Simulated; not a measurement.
**The series with 20 electrons, Ca to Am⁷⁵⁺**

Aim: how levels and radii change as the nucleus grows at a fixed number of electrons, each ion in its NIST ground configuration.

Program: a radial shooting solver on a logarithmic mesh, Libxc functionals. Level of theory: scalar-relativistic Kohn-Sham, PBE, spin-polarised, spherical densities, finite nucleus; open shells are filled with parallel spins first. These are calculated values, not measurements, unless marked.

### Step 1. The system

* electrons: 20
* ions: Ca, Mn⁵⁺, Zn¹⁰⁺, Br¹⁵⁺, Zr²⁰⁺, Rh²⁵⁺, Sn³⁰⁺, Cs³⁵⁺, Nd⁴⁰⁺, Tb⁴⁵⁺, Yb⁵⁰⁺, Re⁵⁵⁺, Hg⁶⁰⁺, At⁶⁵⁺, Th⁷⁰⁺, Am⁷⁵⁺
* configuration: NIST ground configuration of each

In the logs a row gives level, spin channel, occupation and eigenvalue; Etot, Ekin, Encl (electron-nucleus), Eh (Hartree) and Exc are energies, all in hartree; err is the last residual, it the number of iterations.

### Step 2. Ca, [Ar] 4s2

Input:

```text
Z 20
configuration [Ar] 4s2
relativity scalar-relativistic
functional pbe,pbe
spin polarised
nucleus finite rms 3.4776 fm
c 137.035999084
```

Log:

```text
1s      1   1.0000        -145.13765579
2s      1   1.0000         -15.22780788
2p      1   3.0000         -12.30141789
3s      1   1.0000          -1.73058648
3p      1   3.0000          -1.02927933
4s      1   1.0000          -0.13841220
1s      2   1.0000        -145.13765579
2s      2   1.0000         -15.22780788
2p      2   3.0000         -12.30141789
3s      2   1.0000          -1.73058648
3p      2   3.0000          -1.02927933
4s      2   1.0000          -0.13841220
Etot -680.3240479024471
Ekin 684.9453892939404
Encl -1615.74293843089
Eh 286.4535412866811
Exc -35.98004005217852
err 1.5434985007680368e-09
it 15
```

The top filled level is 4s, -3.766 eV.

From the orbitals of this run (lengths in bohr):

| level | occupation | energy (eV) | <r> | outermost maximum (interpolated) | 90 % within | nodes |
| --- | --- | --- | --- | --- | --- | --- |
| 1s | 2 | -3949.4 | 0.07685 | 0.0503 | 0.137 | 0 |
| 2s | 2 | -414.37 | 0.3643 | 0.300 | 0.567 | 1 |
| 2p | 6 | -334.74 | 0.3278 | 0.247 | 0.541 | 0 |
| 3s | 2 | -47.092 | 1.156 | 0.994 | 1.73 | 2 |
| 3p | 6 | -28.008 | 1.271 | 1.05 | 1.96 | 1 |
| 4s | 2 | -3.766 | 4.020 | 3.40 | 6.02 | 3 |

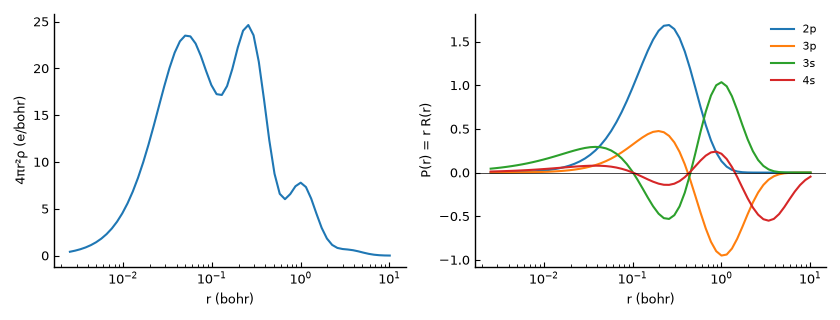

Left: shells in the radial density. Right: radial functions of the outer levels.

### Step 3. Mn⁵⁺, [Ar] 3d2

Input:

```text
Z 25
configuration [Ar] 3d2 4s0 4p0 4d0
relativity scalar-relativistic
functional pbe,pbe
spin polarised
nucleus finite rms 3.7057 fm
c 137.035999084
```

Log:

```text
1s      1   1.0000        -239.37213423
2s      1   1.0000         -30.53064027
2p      1   3.0000         -26.33951601
3s      1   1.0000          -6.11909378
3p      1   3.0000          -4.93474637
3d      1   2.0000          -3.07768026
4s      1   0.0000          -2.05958372
4p      1   0.0000          -1.73478972
4d      1   0.0000          -1.25436444
1s      2   1.0000        -239.37244450
2s      2   1.0000         -30.48361886
2p      2   3.0000         -26.30372842
3s      2   1.0000          -6.01344559
3p      2   3.0000          -4.83116442
3d      2   0.0000          -2.97522756
4s      2   0.0000          -2.01326461
4p      2   0.0000          -1.69030607
4d      2   0.0000          -1.21312106
Etot -1151.7750595383059
Ekin 1164.7176906743766
Encl -2688.125066941536
Eh 421.18408952326126
Exc -49.551772794408016
err 2.709603418152291e-09
it 17
```

The top filled level is 3d up, -83.748 eV.

### Step 4. Zn¹⁰⁺, [Ar] 3d2

Input:

```text
Z 30
configuration [Ar] 3d2 4s0 4p0 4d0
relativity scalar-relativistic
functional pbe,pbe
spin polarised
nucleus finite rms 3.9283 fm
c 137.035999084
```

Log:

```text
1s      1   1.0000        -360.25038638
2s      1   1.0000         -53.02301010
2p      1   3.0000         -47.34042745
3s      1   1.0000         -13.91775832
3p      1   3.0000         -12.16342663
3d      1   2.0000          -9.39915599
4s      1   0.0000          -5.81601557
4p      1   0.0000          -5.22371076
4d      1   0.0000          -4.32439115
1s      2   1.0000        -360.25033942
2s      2   1.0000         -52.93329946
2p      2   3.0000         -47.27319830
3s      2   1.0000         -13.77231853
3p      2   3.0000         -12.01789353
3d      2   0.0000          -9.24066590
4s      2   0.0000          -5.76354463
4p      2   0.0000          -5.17285820
4d      2   0.0000          -4.27440413
Etot -1756.5004753541516
Ekin 1785.6332893069816
Encl -4025.2763980229975
Eh 545.804749888084
Exc -62.662116526219826
err 2.025076342414757e-09
it 16
```

The top filled level is 3d up, -255.76 eV.

### Step 5. Br¹⁵⁺, [Ar] 3d2

Input:

```text
Z 35
configuration [Ar] 3d2 4s0 4p0 4d0
relativity scalar-relativistic
functional pbe,pbe
spin polarised
nucleus finite rms 4.1629 fm
c 137.035999084
```

Log:

```text
1s      1   1.0000        -507.88745835
2s      1   1.0000         -82.30998950
2p      1   3.0000         -74.82672777
3s      1   1.0000         -24.68269171
3p      1   3.0000         -22.28069455
3d      1   2.0000         -18.59307330
4s      1   0.0000         -11.23176855
4p      1   0.0000         -10.34855726
4d      1   0.0000          -9.03240187
1s      2   1.0000        -507.88701673
2s      2   1.0000         -82.17784439
2p      2   3.0000         -74.72833402
3s      2   1.0000         -24.50269848
3p      2   3.0000         -22.09705280
3d      2   0.0000         -18.38063921
4s      2   0.0000         -11.16936038
4p      2   0.0000         -10.28683135
4d      2   0.0000          -8.96892859
Etot -2495.941014304592
Ekin 2553.126320436905
Encl -5643.326410850059
Eh 670.1148264214133
Exc -75.8557503128518
err 3.392602857815635e-09
it 15
```

Highest occupied level: 3d up at -505.94 eV.

### Step 6. Zr²⁰⁺, [Ar] 3d2

Input:

```text
Z 40
configuration [Ar] 3d2 4s0 4p0 4d0
relativity scalar-relativistic
functional pbe,pbe
spin polarised
nucleus finite rms 4.2694 fm
c 137.035999084
```

Log:

```text
1s      1   1.0000        -682.94479411
2s      1   1.0000        -118.53304653
2p      1   3.0000        -108.81637622
3s      1   1.0000         -38.43678287
3p      1   3.0000         -35.27741980
3d      1   2.0000         -30.61211719
4s      1   0.0000         -18.30491291
4p      1   0.0000         -17.09141635
4d      1   0.0000         -15.34171205
1s      2   1.0000        -682.94389856
2s      2   1.0000        -118.35919971
2p      2   3.0000        -108.68707702
3s      2   1.0000         -38.22330871
3p      2   3.0000         -35.05671424
3d      2   0.0000         -30.34673342
4s      2   0.0000         -18.23125119
4p      2   0.0000         -17.01742717
4d      2   0.0000         -15.26332898
Etot -3372.7175274819733
Ekin 3474.9871184475796
Encl -7553.6551581766935
Eh 795.1596362606882
Exc -89.2091240135476
err 2.4541051912238975e-09
it 15
```

Highest occupied level: 3d up at -833.00 eV.

### Step 7. Rh²⁵⁺, [Ar] 3d2

Input:

```text
Z 45
configuration [Ar] 3d2 4s0 4p0 4d0
relativity scalar-relativistic
functional pbe,pbe
spin polarised
nucleus finite rms 4.4945 fm
c 137.035999084
```

Log:

```text
1s      1   1.0000        -886.26153969
2s      1   1.0000        -161.91773938
2p      1   3.0000        -149.37530113
3s      1   1.0000         -55.24456067
3p      1   3.0000         -51.17473168
3d      1   2.0000         -45.44505638
4s      1   0.0000         -27.05808155
4p      1   0.0000         -25.45705511
4d      1   0.0000         -23.24270435
1s      2   1.0000        -886.26014549
2s      2   1.0000        -161.70318381
2p      2   3.0000        -149.21536271
3s      2   1.0000         -54.99743627
3p      2   3.0000         -50.91719877
3d      2   0.0000         -45.12727583
4s      2   0.0000         -26.97240247
4p      2   0.0000         -25.37013442
4d      2   0.0000         -23.14883640
Etot -4390.108922221036
Ekin 4560.9936355873
Encl -9769.806669427782
Eh 921.477569370878
Exc -102.77345775143158
err 1.0025433193794706e-09
it 15
```

The top filled level is 3d up, -1236.6 eV.

### Step 8. Sn³⁰⁺, [Ar] 3d2

Input:

```text
Z 50
configuration [Ar] 3d2 4s0 4p0 4d0
relativity scalar-relativistic
functional pbe,pbe
spin polarised
nucleus finite rms 4.6519 fm
c 137.035999084
```

Log:

```text
1s      1   1.0000       -1118.86420141
2s      1   1.0000        -212.75649103
2p      1   3.0000        -196.59469225
3s      1   1.0000         -75.19584262
3p      1   3.0000         -70.00725514
3d      1   2.0000         -63.09301306
4s      1   0.0000         -37.52706725
4p      1   0.0000         -35.45931093
4d      1   0.0000         -32.73503657
1s      2   1.0000       -1118.86228009
2s      2   1.0000        -212.50241163
2p      2   3.0000        -196.40438461
3s      2   1.0000         -74.91431851
3p      2   3.0000         -69.71277938
3d      2   0.0000         -62.72316880
4s      2   0.0000         -37.42874004
4p      2   0.0000         -35.35900493
4d      2   0.0000         -32.62533568
Etot -5552.07892384167
Ekin 5823.256669658699
Encl -12308.211760442238
Eh 1049.4721568305317
Exc -116.59598988866202
err 7.680236141839519e-09
it 13
```

3d up is the highest filled level (-1716.8 eV).

### Step 9. Cs³⁵⁺, [Ar] 3d2

Input:

```text
Z 55
configuration [Ar] 3d2 4s0 4p0 4d0
relativity scalar-relativistic
functional pbe,pbe
spin polarised
nucleus finite rms 4.8041 fm
c 137.035999084
```

Log:

```text
1s      1   1.0000       -1381.98485125
2s      1   1.0000        -271.41027177
2p      1   3.0000        -250.58533836
3s      1   1.0000         -98.40371332
3p      1   3.0000         -91.81916611
3d      1   2.0000         -83.56341567
4s      1   0.0000         -49.75852263
4p      1   0.0000         -47.11765636
4d      1   0.0000         -43.82292437
1s      2   1.0000       -1381.98238819
2s      2   1.0000        -271.11803682
2p      2   3.0000        -250.36493687
3s      2   1.0000         -98.08666856
3p      2   3.0000         -91.48743438
3d      2   0.0000         -83.14171641
4s      2   0.0000         -49.64692092
4p      2   0.0000         -47.00357597
4d      2   0.0000         -43.69709730
Etot -6863.333746865375
Ekin 7276.6343326352335
Encl -15188.749277203566
Eh 1179.5066462617438
Exc -130.72544855878698
err 6.615657667035646e-09
it 14
```

Highest occupied level: 3d up at -2273.9 eV.

### Step 10. Nd⁴⁰⁺, [Ar] 3d2

Input:

```text
Z 60
configuration [Ar] 3d2 4s0 4p0 4d0
relativity scalar-relativistic
functional pbe,pbe
spin polarised
nucleus finite rms 4.9123 fm
c 137.035999084
```

Log:

```text
1s      1   1.0000       -1677.10061161
2s      1   1.0000        -338.31834033
2p      1   3.0000        -311.47582034
3s      1   1.0000        -125.00645295
3p      1   3.0000        -116.66298212
3d      1   2.0000        -106.86781967
4s      1   0.0000         -63.81012584
4p      1   0.0000         -60.45607371
4d      1   0.0000         -56.51346083
1s      2   1.0000       -1677.09760401
2s      2   1.0000        -337.98951725
2p      2   3.0000        -311.22560896
3s      2   1.0000        -124.65246688
3p      2   3.0000        -116.29354724
3d      2   0.0000        -106.39439704
4s      2   0.0000         -63.68457450
4p      2   0.0000         -60.32783827
4d      2   0.0000         -56.37121198
Etot -8329.43897409613
Ekin 8939.411512046616
Encl -18435.577597116153
Eh 1311.9422607712117
Exc -145.21514979780517
err 3.5170268648164856e-09
it 14
```

Highest occupied level: 3d up at -2908.0 eV.

### Step 11. Tb⁴⁵⁺, [Ar] 3d2

Input:

```text
Z 65
configuration [Ar] 3d2 4s0 4p0 4d0
relativity scalar-relativistic
functional pbe,pbe
spin polarised
nucleus finite rms 5.06 fm
c 137.035999084
```

Log:

```text
1s      1   1.0000       -2005.96692905
2s      1   1.0000        -414.01077400
2p      1   3.0000        -379.41216444
3s      1   1.0000        -155.17085946
3p      1   3.0000        -144.59928111
3d      1   2.0000        -133.02099096
4s      1   0.0000         -79.75161372
4p      1   0.0000         -75.50268509
4d      1   0.0000         -70.81591419
1s      2   1.0000       -2005.96338454
2s      2   1.0000        -413.64715351
2p      2   3.0000        -379.13243916
3s      2   1.0000        -154.77823343
3p      2   3.0000        -144.19159073
3d      2   0.0000        -132.49592520
4s      2   0.0000         -79.61135987
4p      2   0.0000         -75.35989653
4d      2   0.0000         -70.65692338
Etot -9956.930047173835
Ekin 10834.038213659283
Encl -22078.000077265784
Eh 1447.1566896305717
Exc -160.12487319790628
err 1.0074501515281478e-08
it 13
```

Highest occupied level: 3d up at -3619.7 eV.

### Step 12. Yb⁵⁰⁺, [Ar] 3d2

Input:

```text
Z 70
configuration [Ar] 3d2 4s0 4p0 4d0
relativity scalar-relativistic
functional pbe,pbe
spin polarised
nucleus finite rms 5.3108 fm
c 137.035999084
```

Log:

```text
1s      1   1.0000       -2370.66736768
2s      1   1.0000        -499.12621112
2p      1   3.0000        -454.55805243
3s      1   1.0000        -189.09717548
3p      1   3.0000        -175.69679591
3d      1   2.0000        -162.04046236
4s      1   0.0000         -97.66653924
4p      1   0.0000         -92.28968428
4d      1   0.0000         -86.74140005
1s      2   1.0000       -2370.66330343
2s      2   1.0000        -498.72983765
2p      2   3.0000        -454.24912484
3s      2   1.0000        -188.66393161
3p      2   3.0000        -175.25020591
3d      2   0.0000        -161.46379709
4s      2   0.0000         -97.51073110
4p      2   0.0000         -92.13191284
4d      2   0.0000         -86.56531227
Etot -11753.471291164771
Ekin 12988.170882723058
Encl -26151.67696420899
Eh 1585.5578730616462
Exc -175.52308274048698
err 6.442597411341479e-09
it 13
```

3d up is the highest filled level (-4409.3 eV).

### Step 13. Re⁵⁵⁺, [Ar] 3d2

Input:

```text
Z 75
configuration [Ar] 3d2 4s0 4p0 4d0
relativity scalar-relativistic
functional pbe,pbe
spin polarised
nucleus finite rms 5.3698 fm
c 137.035999084
```

Log:

```text
1s      1   1.0000       -2773.78914817
2s      1   1.0000        -594.45135728
2p      1   3.0000        -537.09475630
3s      1   1.0000        -227.02977207
3p      1   3.0000        -210.03255516
3d      1   2.0000        -193.94616281
4s      1   0.0000        -117.65623449
4p      1   0.0000        -110.85336572
4d      1   0.0000        -104.30267510
1s      2   1.0000       -2773.78459150
2s      2   1.0000        -594.02458508
2p      2   3.0000        -536.75695685
3s      2   1.0000        -226.55362431
3p      2   3.0000        -209.54633543
3d      2   0.0000        -193.31791451
4s      2   0.0000        -117.48389643
4p      2   0.0000        -110.68013950
4d      2   0.0000        -104.10909352
Etot -13728.331368783709
Ekin 15437.39171890515
Encl -30701.83970632251
Eh 1727.6098004819332
Exc -191.49318184828232
err 6.409533337990894e-09
it 13
```

3d up is the highest filled level (-5277.5 eV).

### Step 14. Hg⁶⁰⁺, [Ar] 3d2

Input:

```text
Z 80
configuration [Ar] 3d2 4s0 4p0 4d0
relativity scalar-relativistic
functional pbe,pbe
spin polarised
nucleus finite rms 5.4648 fm
c 137.035999084
```

Log:

```text
1s      1   1.0000       -3218.34494987
2s      1   1.0000        -700.93119736
2p      1   3.0000        -627.22286697
3s      1   1.0000        -269.26069140
3p      1   3.0000        -247.69258288
3d      1   2.0000        -228.76050540
4s      1   0.0000        -139.84113955
4p      1   0.0000        -131.23438802
4d      1   0.0000        -123.51412747
1s      2   1.0000       -3218.33993756
2s      2   1.0000        -700.47671948
2p      2   3.0000        -626.85655000
3s      2   1.0000        -268.73903454
3p      2   3.0000        -247.16591684
3d      2   0.0000        -228.08066788
4s      2   0.0000        -139.65115485
4p      2   0.0000        -131.04518556
4d      2   0.0000        -123.30261023
Etot -15892.262624135908
Ekin 18225.481175498095
Encl -35783.43783052418
Eh 1873.8256276715606
Exc -208.1315967813856
err 5.490638422068238e-09
it 13
```

The top filled level is 3d up, -6224.9 eV.

### Step 15. At⁶⁵⁺, [Ar] 3d2

Input:

```text
Z 85
configuration [Ar] 3d2 4s0 4p0 4d0
relativity scalar-relativistic
functional pbe,pbe
spin polarised
nucleus finite rms 5.5391 fm
c 137.035999084
```

Log:

```text
1s      1   1.0000       -3708.07132076
2s      1   1.0000        -819.73864191
2p      1   3.0000        -725.16221457
3s      1   1.0000        -316.14837952
3p      1   3.0000        -288.77218877
3d      1   2.0000        -266.50807583
4s      1   0.0000        -164.36775687
4p      1   0.0000        -153.47792896
4d      1   0.0000        -144.39166540
1s      2   1.0000       -3708.06590014
2s      2   1.0000        -819.25955914
2p      2   3.0000        -724.76776350
3s      2   1.0000        -315.57824832
3p      2   3.0000        -288.20416956
3d      2   0.0000        -265.77662295
4s      2   0.0000        -164.15883812
4p      2   0.0000        -153.27217130
4d      2   0.0000        -144.16172116
Etot -18258.31184998357
Ekin 21409.453895350547
Encl -41467.01385231782
Eh 2024.8068013692036
Exc -225.55869438550246
err 4.232703570786164e-09
it 13
```

The top filled level is 3d up, -7252.1 eV.

### Step 16. Th⁷⁰⁺, [Ar] 3d2

Input:

```text
Z 90
configuration [Ar] 3d2 4s0 4p0 4d0
relativity scalar-relativistic
functional pbe,pbe
spin polarised
nucleus finite rms 5.7848 fm
c 137.035999084
```

Log:

```text
1s      1   1.0000       -4247.27002530
2s      1   1.0000        -952.28432071
2p      1   3.0000        -831.15462066
3s      1   1.0000        -368.12110331
3p      1   3.0000        -333.37709060
3d      1   2.0000        -307.21595502
4s      1   0.0000        -191.40977081
4p      1   0.0000        -177.63414833
4d      1   0.0000        -166.95282816
1s      2   1.0000       -4247.26425304
2s      2   1.0000        -951.78416176
2p      2   3.0000        -830.73245668
3s      2   1.0000        -367.49917296
3p      2   3.0000        -332.76671178
3d      2   0.0000        -306.43283873
4s      2   0.0000        -191.18044084
4p      2   0.0000        -177.41119263
4d      2   0.0000        -166.70391517
Etot -20841.539721719237
Ekin 25059.495322620256
Encl -47838.348244233195
Eh 2181.228838551094
Exc -243.9156386573937
err 3.0765454537895446e-09
it 13
```

The top filled level is 3d up, -8359.8 eV.

### Step 17. Am⁷⁵⁺, [Ar] 3d2

Input:

```text
Z 95
configuration [Ar] 3d2 4s0 4p0 4d0
relativity scalar-relativistic
functional pbe,pbe
spin polarised
nucleus finite rms 5.9048 fm
c 137.035999084
```

Log:

```text
1s      1   1.0000       -4841.82981327
2s      1   1.0000       -1100.43017884
2p      1   3.0000        -945.46096251
3s      1   1.0000        -425.73366107
3p      1   3.0000        -381.62305491
3d      1   2.0000        -350.91273211
4s      1   0.0000        -221.18917036
4p      1   0.0000        -203.75815875
4d      1   0.0000        -191.21647663
1s      2   1.0000       -4841.82375986
2s      2   1.0000       -1099.91306168
2p      2   3.0000        -945.01155213
3s      2   1.0000        -425.05614772
3p      2   3.0000        -380.96919818
3d      2   0.0000        -350.07788126
4s      2   0.0000        -220.93769854
4p      2   0.0000        -203.51728767
4d      2   0.0000        -190.94799529
Etot -23661.695360353908
Ekin 29276.34550410283
Encl -55018.602610448754
Eh 2343.961818223773
Exc -263.40007223175587
err 1.0478796093623199e-08
it 13
```

3d up is the highest filled level (-9548.8 eV).

### Step 18. Summary of results

```csv
ion,E (hartree),ε(2s) (eV),ε(2p) (eV),ε(3s) (eV),ε(3p) (eV),"ε(4s, empty in some) (eV)",<r>(3p) (bohr)
Ca,-680.32405,-414.37,-334.74,-47.092,-28.008,-3.766,1.271
Mn⁵⁺,-1151.77506,-830.78,-716.73,-166.51,-134.28,-56.044,0.8499
Zn¹⁰⁺,-1756.50048,-1442.8,-1288.2,-378.72,-330.98,-158.26,0.6268
Br¹⁵⁺,-2495.94101,-2239.8,-2036.1,-671.65,-606.29,-305.63,0.4973
Zr²⁰⁺,-3372.71753,-3225.4,-2961.0,-1045.9,-959.95,-498.10,0.4121
Rh²⁵⁺,-4390.10892,-4406.0,-4064.7,-1503.3,-1392.5,-736.29,0.3517
Sn³⁰⁺,-5552.07892,-5789.4,-5349.6,-2046.2,-1905.0,-1021.2,0.3064
Cs³⁵⁺,-6863.3337,-7385.4,-6818.8,-2677.7,-2498.5,-1354.0,0.2712
Nd⁴⁰⁺,-8329.4390,-9206.1,-8475.7,-3401.6,-3174.6,-1736.4,0.2430
Tb⁴⁵⁺,-9956.9300,-11265.8,-10324.3,-4222.4,-3934.7,-2170.2,0.2198
Yb⁵⁰⁺,-11753.4713,-13581.9,-12369.2,-5145.6,-4781.0,-2657.6,0.2004
Re⁵⁵⁺,-13728.3314,-16175.8,-14615.1,-6177.8,-5715.3,-3201.6,0.1840
Hg⁶⁰⁺,-15892.2626,-19073.3,-17067.6,-7327.0,-6740.1,-3805.3,0.1698
At⁶⁵⁺,-18258.3118,-22306,-19732.7,-8602.8,-7857.9,-4472.7,0.1574
Th⁷⁰⁺,-20841.5397,-25913,-22617,-10017.1,-9071.7,-5208.5,0.1465
Am⁷⁵⁺,-23661.6954,-29944,-25727,-11584.8,-10384.5,-6018.9,0.1369
```

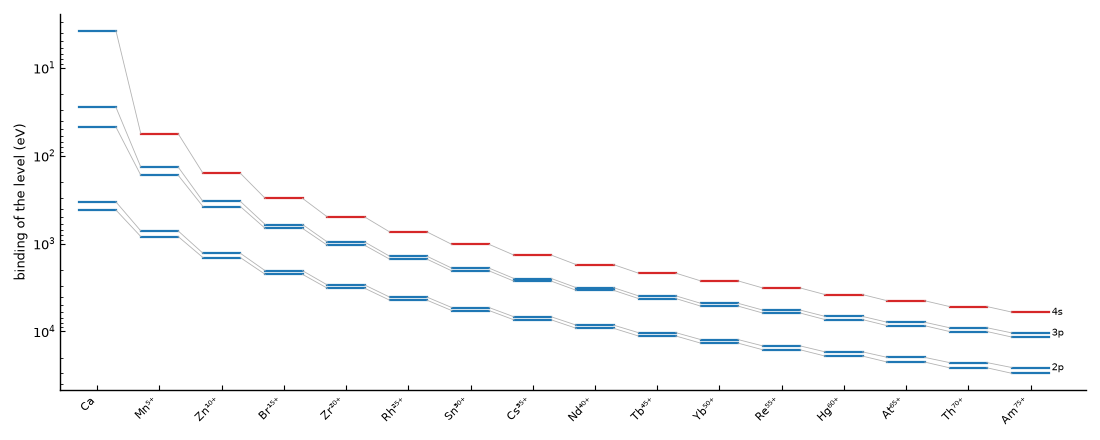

The outer levels along the series, on a logarithmic scale; empty levels red.

In words: Between Ca and Am⁷⁵⁺, 3p binds 371 times more strongly and its mean radius falls by a factor 9.29. The order of these tabulated levels, which need not hold every outer shell, does not change along the series.

Run times: 16 timed runs behind this needed 0.11 to 0.15 s of wall time each (median 0.11 s), on one thread (processor not recorded).
